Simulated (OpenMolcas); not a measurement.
Run report: Pr³⁺, multiconfigurational calculation

- system: Pr³⁺, among 8 point charges of −0.5 e at 2.76 Å, cube (Oh), whose field is part of the energies.
- method: state-averaged CASSCF, active space 2 electrons in the shell 4f, basis ANO-RCC-VDZP, DKH2 scalar Hamiltonian, spin-orbit coupling by RASSI with atomic mean-field integrals (OpenMolcas)

**Output (extracts)**
```
--- SEWARD ---
Basis set label: PR.ANO-RCC...7S6P4D2F1G.

      Electronic valence basis set:
      ------------------
      Associated Effective Charge  59.000000 au
      Associated Actual Charge     59.000000 au
      Nuclear Model: Point charge

      Shell  nPrim  nBasis  Cartesian Spherical Contaminant
         s      25       7        X
         p      22       6        X
         d      15       4                 X
         f      11       2                 X
         g       4       1                 X
                  Relativistic Douglas-Kroll-Hess integrals:
                    - DKH order of Hamiltonian: 2
                    - DKH order of Properties : 0
                  Atomic mean-field integrals
--- RASSCF ---
Wave function specifications:
      -----------------------------

      Number of closed shell electrons          54
      Number of electrons in active shells       2
      Max number of holes in RAS1 space          0
      Max nr of electrons in RAS3 space          0
      Number of inactive orbitals               27
      Number of active orbitals                  7
      Number of secondary orbitals              34
      Spin quantum number                      1.0
      State symmetry                             1
Orbital specifications:
      -----------------------

      Symmetry species                           1   2
                                                ag  au
      Frozen orbitals                            0   0
      Inactive orbitals                         15  12
      Active orbitals                            0   7
      RAS1 orbitals                              0   0
      RAS2 orbitals                              0   7
      RAS3 orbitals                              0   0
      Secondary orbitals                        21  13
      Deleted orbitals                           0   0
      Number of basis functions                 36  32
      Number of CSFs                            21
      Number of root(s) required                21
      Iter CI   SX   CI       RASSCF       Energy    max ROT     max BLB   max BLB  Level Ln srch  Step   QN
          iter iter root      energy       change     param      element    value   shift minimum  type update
 Nr of preliminary CI iterations:   1
      Total energies have been shifted. Add                -9000.00 au
        1   1    6    0  -230.70213050    0.00E+00  -8.33E-02   12  25 2 -1.75E-01*  0.23   0.00    SX    NO
        2   1    6    0  -230.75263142   -5.05E-02* -3.72E-02   12  25 1  5.88E-02*  0.44   0.00    SX    NO
        3   1    5    0  -230.75802635   -5.39E-03* -8.66E-03    8  24 2  1.58E-02*  0.38   0.00    SX    NO
        4   1    5    0  -230.75851149   -4.85E-04* -3.70E-03   12  25 1  5.46E-03*  0.40   0.00    SX    NO
        5   1    5    0  -230.75856325   -5.18E-05* -6.60E-04   10  23 1 -1.62E-03*  0.39   0.79    QN   YES
        6   1    4    0  -230.75856900   -5.75E-06*  1.19E-04   12  22 2  3.69E-04*  0.39   1.09    QN   YES
        7   1    4    0  -230.75856918   -1.81E-07* -2.92E-05   12  22 2  6.66E-05   0.39   1.21    QN   YES
        8   1    3    0  -230.75856919   -9.50E-09   1.10E-05   12  16 2 -1.26E-05   0.39   1.05    QN   YES
      Convergence after  8 iterations
        9   1    3    0  -230.75856919   -3.42E-10   1.10E-05   12  16 2 -5.75E-06   0.39   1.05    QN   YES
      Natural orbitals and occupation numbers for root  1
      sym 2:   0.366667   0.026322   0.366667   0.000000   0.607011   0.026322   0.607011
      Natural orbitals and occupation numbers for root  2
      sym 2:  -0.000000   0.025560   0.025560   0.605997   0.368443   0.368443   0.605997
      Natural orbitals and occupation numbers for root  3
      sym 2:   0.606500   0.025798   0.367701   0.367701  -0.000000   0.606500   0.025798
::    RASSCF root number  1 Total energy:  -9230.78601766
::    RASSCF root number  2 Total energy:  -9230.78601766
::    RASSCF root number  3 Total energy:  -9230.78601766
::    RASSCF root number  4 Total energy:  -9230.78599258
::    RASSCF root number  5 Total energy:  -9230.78599258
::    RASSCF root number  6 Total energy:  -9230.78567983
::    RASSCF root number  7 Total energy:  -9230.78567982
::    RASSCF root number  8 Total energy:  -9230.78567982
::    RASSCF root number  9 Total energy:  -9230.78567309
::    RASSCF root number 10 Total energy:  -9230.78567309
::    RASSCF root number 11 Total energy:  -9230.78567309
::    RASSCF root number 12 Total energy:  -9230.75880306
::    RASSCF root number 13 Total energy:  -9230.75858340
::    RASSCF root number 14 Total energy:  -9230.75858340
::    RASSCF root number 15 Total energy:  -9230.75858340
::    RASSCF root number 16 Total energy:  -9230.75847390
::    RASSCF root number 17 Total energy:  -9230.75847390
::    RASSCF root number 18 Total energy:  -9230.75847390
::    RASSCF root number 19 Total energy:  -9230.65862706
::    RASSCF root number 20 Total energy:  -9230.65862706
::    RASSCF root number 21 Total energy:  -9230.65862706
--- RASSCF ---
Wave function specifications:
      -----------------------------

      Number of closed shell electrons          54
      Number of electrons in active shells       2
      Max number of holes in RAS1 space          0
      Max nr of electrons in RAS3 space          0
      Number of inactive orbitals               27
      Number of active orbitals                  7
      Number of secondary orbitals              34
      Spin quantum number                      0.0
      State symmetry                             1
Orbital specifications:
      -----------------------

      Symmetry species                           1   2
                                                ag  au
      Frozen orbitals                            0   0
      Inactive orbitals                         15  12
      Active orbitals                            0   7
      RAS1 orbitals                              0   0
      RAS2 orbitals                              0   7
      RAS3 orbitals                              0   0
      Secondary orbitals                        21  13
      Deleted orbitals                           0   0
      Number of basis functions                 36  32
      Number of CSFs                            28
      Number of root(s) required                28
      Iter CI   SX   CI       RASSCF       Energy    max ROT     max BLB   max BLB  Level Ln srch  Step   QN
          iter iter root      energy       change     param      element    value   shift minimum  type update
 Nr of preliminary CI iterations:   1
        1   1    0    0 -9230.69447926    0.00E+00   0.00E+00   13  26 2 -4.94E-03*  0.00   0.00    SX    NO
      Natural orbitals and occupation numbers for root  1
      sym 2:   0.011345   0.004229   0.827233   0.005115   0.688506   0.322711   0.140863
      Natural orbitals and occupation numbers for root  2
      sym 2:   0.793219   0.024045   0.184955   0.176058   0.000006   0.799133   0.022585
      Natural orbitals and occupation numbers for root  3
      sym 2:   0.140988   0.826920   0.012591   0.004555   0.318214   0.004434   0.692297
::    RASSCF root number  1 Total energy:  -9230.75495994
::    RASSCF root number  2 Total energy:  -9230.75495994
::    RASSCF root number  3 Total energy:  -9230.75495994
::    RASSCF root number  4 Total energy:  -9230.75483712
::    RASSCF root number  5 Total energy:  -9230.75483712
::    RASSCF root number  6 Total energy:  -9230.75468229
::    RASSCF root number  7 Total energy:  -9230.75468229
::    RASSCF root number  8 Total energy:  -9230.75468229
::    RASSCF root number  9 Total energy:  -9230.75446647
::    RASSCF root number 10 Total energy:  -9230.69000390
::    RASSCF root number 11 Total energy:  -9230.69000390
::    RASSCF root number 12 Total energy:  -9230.68956349
::    RASSCF root number 13 Total energy:  -9230.68956349
::    RASSCF root number 14 Total energy:  -9230.68956349
::    RASSCF root number 15 Total energy:  -9230.66962285
::    RASSCF root number 16 Total energy:  -9230.66962285
::    RASSCF root number 17 Total energy:  -9230.66960083
::    RASSCF root number 18 Total energy:  -9230.66960083
::    RASSCF root number 19 Total energy:  -9230.66960083
::    RASSCF root number 20 Total energy:  -9230.66954189
::    RASSCF root number 21 Total energy:  -9230.66917782
::    RASSCF root number 22 Total energy:  -9230.66917782
::    RASSCF root number 23 Total energy:  -9230.66917782
::    RASSCF root number 24 Total energy:  -9230.66909983
::    RASSCF root number 25 Total energy:  -9230.66909983
::    RASSCF root number 26 Total energy:  -9230.66909983
::    RASSCF root number 27 Total energy:  -9230.66902272
::    RASSCF root number 28 Total energy:  -9230.50220796
--- RASSI ---
SPIN-FREE ENERGIES:
  (Shifted by EMIN (a.u.) =      -9230.7860176558)

 SF State       Relative EMIN(au)   Rel lowest level(eV)    D:o, cm**(-1)      L_eff

     1             0.0000000000        0.0000000000              0.0000         5.0
     2             0.0000000000        0.0000000000              0.0000         5.0
     3             0.0000000000        0.0000000000              0.0000         5.0
     4             0.0000250746        0.0006823155              5.5032         5.0
     5             0.0000250746        0.0006823155              5.5032         5.0
     6             0.0003378308        0.0091928443             74.1453         5.0
     7             0.0003378308        0.0091928443             74.1453         5.0
     8             0.0003378308        0.0091928443             74.1453         5.0
     9             0.0003445688        0.0093761947             75.6241         5.0
    10             0.0003445688        0.0093761947             75.6241         5.0
    11             0.0003445688        0.0093761947             75.6241         5.0
    12             0.0272145941        0.7405468325           5972.9130         3.0
    13             0.0274342535        0.7465240686           6021.1227         3.0
    14             0.0274342535        0.7465240686           6021.1227         3.0
    15             0.0274342535        0.7465240686           6021.1227         3.0
    16             0.0275437598        0.7495038872           6045.1565         3.0
    17             0.0275437598        0.7495038872           6045.1565         3.0
    18             0.0275437598        0.7495038872           6045.1565         3.0
    22             0.0310577172        0.8451235393           6816.3810         4.0
    23             0.0310577172        0.8451235393           6816.3810         4.0
    24             0.0310577172        0.8451235393           6816.3810         4.0
    25             0.0311805310        0.8484654727           6843.3355         4.0
    26             0.0311805310        0.8484654727           6843.3355         4.0
    27             0.0313353669        0.8526787720           6877.3181         4.0
    28             0.0313353669        0.8526787720           6877.3181         4.0
    29             0.0313353669        0.8526787720           6877.3181         4.0
    30             0.0315511881        0.8585515649           6924.6854         4.0
    31             0.0960137587        2.6126674726          21072.5843         2.0
    32             0.0960137587        2.6126674726          21072.5843         2.0
    33             0.0964541644        2.6246515222          21169.2422         2.0
    34             0.0964541644        2.6246515222          21169.2422         2.0
    35             0.0964541644        2.6246515222          21169.2422         2.0
    36             0.1163948035        3.1672639553          25545.7066         6.0
    37             0.1163948035        3.1672639553          25545.7066         6.0
    38             0.1164168288        3.1678632939          25550.5406         6.0
    39             0.1164168288        3.1678632939          25550.5406         6.0
    40             0.1164168288        3.1678632939          25550.5406         6.0
    41             0.1164757705        3.1694671781          25563.4768         6.0
    42             0.1168398353        3.1793738885          25643.3798         6.0
    43             0.1168398353        3.1793738885          25643.3798         6.0
Eigenvalues of complex Hamiltonian:
   -----------------------------------
  (Shifted by EMIN (a.u.) =      -9230.7860176558)

 SO State       Relative EMIN(au)   Rel lowest level(eV)    D:o, cm**(-1)     J-value

     1            -0.0122337442        0.0000000000              0.0000         3.5
     2            -0.0122337442        0.0000000000              0.0000         3.0
     3            -0.0122337442        0.0000000000              0.0000         3.0
     4            -0.0119987947        0.0063933010             51.5655         3.5
     5            -0.0119987947        0.0063933009             51.5654         2.9
     6            -0.0119637358        0.0073473019             59.2600         1.6
     7            -0.0119637358        0.0073473025             59.2600         3.8
     8            -0.0119637358        0.0073473020             59.2600         3.8
     9            -0.0119158669        0.0086498802             69.7660         3.2
    10            -0.0017904879        0.2841754807           2292.0298         3.5
    11            -0.0017904879        0.2841754808           2292.0298         4.2
    12            -0.0017904879        0.2841754807           2292.0298         4.2
    13            -0.0017671599        0.2848102654           2297.1497         3.7
    14            -0.0017671599        0.2848102657           2297.1497         4.3
    15            -0.0015899570        0.2896322031           2336.0413         4.6
    16            -0.0015899570        0.2896322030           2336.0413         3.7
    17            -0.0015899570        0.2896322026           2336.0413         3.7
    18            -0.0015588101        0.2904797528           2342.8772         3.5
    19            -0.0015588102        0.2904797522           2342.8772         3.5
    20            -0.0015588101        0.2904797529           2342.8772         4.8
    21             0.0091138655        0.5808980524           4685.2588         4.8
    22             0.0091563691        0.5820546339           4694.5872         4.9
    23             0.0091563691        0.5820546339           4694.5872         4.7
    24             0.0091563691        0.5820546338           4694.5872         4.9
    25             0.0091878899        0.5829123579           4701.5052         5.2
    26             0.0091878899        0.5829123576           4701.5052         4.3
    27             0.0091878899        0.5829123579           4701.5052         4.8
    28             0.0094405834        0.5897884985           4756.9650         4.1
    29             0.0094405834        0.5897884989           4756.9651         5.5
    30             0.0094423052        0.5898353502           4757.3429         5.7
    31             0.0094423052        0.5898353501           4757.3429         2.1
    32             0.0094423052        0.5898353508           4757.3429         5.8
    33             0.0094460410        0.5899370086           4758.1629         4.8
    34             0.0188996934        0.8471839940           6832.9997         1.0
    35             0.0188996934        0.8471839939           6832.9997         1.8
    36             0.0188996934        0.8471839937           6832.9997         1.8
    37             0.0189829532        0.8494496094           6851.2731         1.2
    38             0.0189829532        0.8494496092           6851.2731         1.9
    39             0.0254431713        1.0252410984           8269.1271         3.2
    40             0.0254431713        1.0252410984           8269.1271         2.8
    41             0.0254431713        1.0252410984           8269.1271         2.8
Weights of the five most important spin-orbit-free states for each spin-orbit state.

 SO State  Total energy (au)           Spin-free states, spin, and weights
 -------------------------------------------------------------------------------------------------------
    1        -0.012234       3 1.0  0.3008    5 1.0  0.2900    2 1.0  0.2895    4 1.0  0.0812   24 0.0  0.0158
    2        -0.012234       4 1.0  0.3445    1 1.0  0.3091    2 1.0  0.2694    5 1.0  0.0267    3 1.0  0.0245
    3        -0.012234       1 1.0  0.2812    3 1.0  0.2776    5 1.0  0.2401    4 1.0  0.1311    2 1.0  0.0441
    4        -0.011999      11 1.0  0.3198   10 1.0  0.2030    3 1.0  0.1615    6 1.0  0.1009    2 1.0  0.0831
    5        -0.011999       9 1.0  0.3399   10 1.0  0.1627    1 1.0  0.1570    8 1.0  0.0989    2 1.0  0.0921
    6        -0.011964       9 1.0  0.2096   10 1.0  0.1975    7 1.0  0.1846    6 1.0  0.1826    4 1.0  0.1337
    7        -0.011964      10 1.0  0.2088   11 1.0  0.2084    7 1.0  0.1852    8 1.0  0.1825    5 1.0  0.1655
    8        -0.011964       9 1.0  0.2077   11 1.0  0.1987    6 1.0  0.1851    8 1.0  0.1847    4 1.0  0.1151
    9        -0.011916       8 1.0  0.3117    7 1.0  0.3117    6 1.0  0.3117   30 0.0  0.0249    3 1.0  0.0131
   10        -0.001790       4 1.0  0.3807    3 1.0  0.1776    2 1.0  0.1752    5 1.0  0.0928    9 1.0  0.0502
   11        -0.001790       5 1.0  0.4433    1 1.0  0.1749    2 1.0  0.1721   11 1.0  0.0485   10 1.0  0.0456
   12        -0.001790       4 1.0  0.2993    1 1.0  0.1779    5 1.0  0.1743    3 1.0  0.1694   11 1.0  0.0471
```

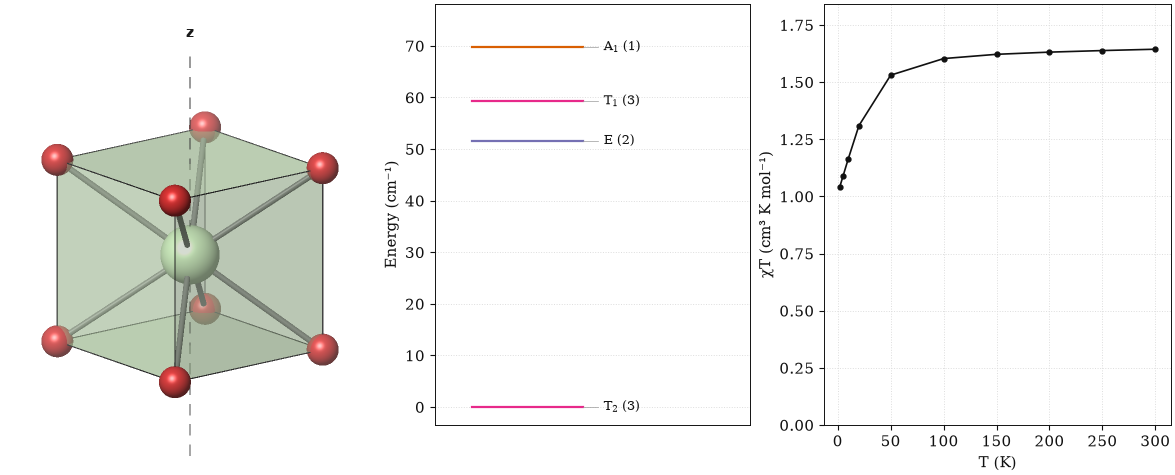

Fig. 1: Pr³⁺ (4f²) among 8 point charges of −0.5 e at 2.76 Å, arranged as: cube (Oh), with its levels and susceptibility. Labels give the representation in O, Td, D4 or D3 as the site allows (double group for half-integer spin) where it could be assigned and, in brackets, the degeneracy; spin-free states, where drawn, share the zero of the spin-orbit levels. Powder susceptibility by Van Vleck's formula. The ground level is T₂, 3-fold degenerate, 97 % from states of spin multiplicity 3 (of the 28 states of multiplicity 1, 27 enter the spin-orbit step), effective J = 4.00, with |mJ| = 3 the largest share (58 %). The next level lies at 52 cm⁻¹ (E). The lowest J multiplet spreads over 70 cm⁻¹. χT is 1.04 cm³ K mol⁻¹ at 2 K and 1.64 at 300 K, an effective moment of 3.63 μB.

**Input file**
```
&GATEWAY
Coord
1

Pr 0.0 0.0 0.0
Basis=ANO-RCC-VDZP
Group=XYZ
NoMove
AngMom=0.0 0.0 0.0
AMFI
XField
4 Angstrom 0
1.593487 1.593487 1.593487 -0.500000
1.593487 1.593487 -1.593487 -0.500000
1.593487 -1.593487 1.593487 -0.500000
1.593487 -1.593487 -1.593487 -0.500000
&SEWARD
&RASSCF
FileOrb=start.orb
Symmetry=1
Spin=3
nActEl=2 0 0
Inactive=15 12
Ras2=0 7
CIRoot=21 21 1
SDav=21
CIMx=300
Iter=120 100
PrWF=0.3
OrbListing=Nothing
MaxOrb=0
>>> COPY $Project.JobIph JOB001
&RASSCF
FileOrb=start.orb
Symmetry=1
Spin=1
nActEl=2 0 0
Inactive=15 12
Ras2=0 7
CIRoot=28 28 1
SDav=28
CIMx=300
Iter=120 100
PrWF=0.3
OrbListing=Nothing
MaxOrb=0
CIOnly
>>> COPY $Project.JobIph JOB002
&RASSI
NrOfJobIphs=2 21 27
1 2 3 4 5 6 7 8 9 10 11 12 13 14 15 16 17 18 19 20 21
1 2 3 4 5 6 7 8 9 10 11 12 13 14 15 16 17 18 19 20 21 22 23 24 25 26 27
IphNames
JOB001
JOB002
EJob
SpinOrbit
DIPRint=1.0
SOCoupling=1000.0
Subsets=2
Property=9
'ANGMOM' 1 'ANGMOM' 2 'ANGMOM' 3 'MLTPL  1' 1 'MLTPL  1' 2 'MLTPL  1' 3
'AMFI' 1 'AMFI' 2 'AMFI' 3
SOProperty=3
'ANGMOM' 1 'ANGMOM' 2 'ANGMOM' 3
```

The file start.orb holds starting orbitals from an earlier step. A driver script formed the levels outside the program, from RASSI's spin-orbit matrix and the active-space energies, averaged over the components of each term or state.

Run as:
```bash
OMP_NUM_THREADS=1 MOLCAS_MEM=2252 MOLCAS_PROJECT=a pymolcas a.inp > a.log  # once for each step of the input, in one work folder
```

**Summary**

| quantity | value |
| --- | --- |
| outcome | converged |
| energy of the lowest spin-free term | −9230.78602 hartree |
| energy of the lowest spin-orbit level | −9230.79825 hartree |
| largest spread among components of a term | 0.0 cm⁻¹ |
| hardware | 1 CPU thread, shared host |
| wall time | 8.8 s |

**Notes**

Without dynamic correlation the splittings between terms come out too large, often by 20 to 50 %. To bear in mind: point charges have no covalency.
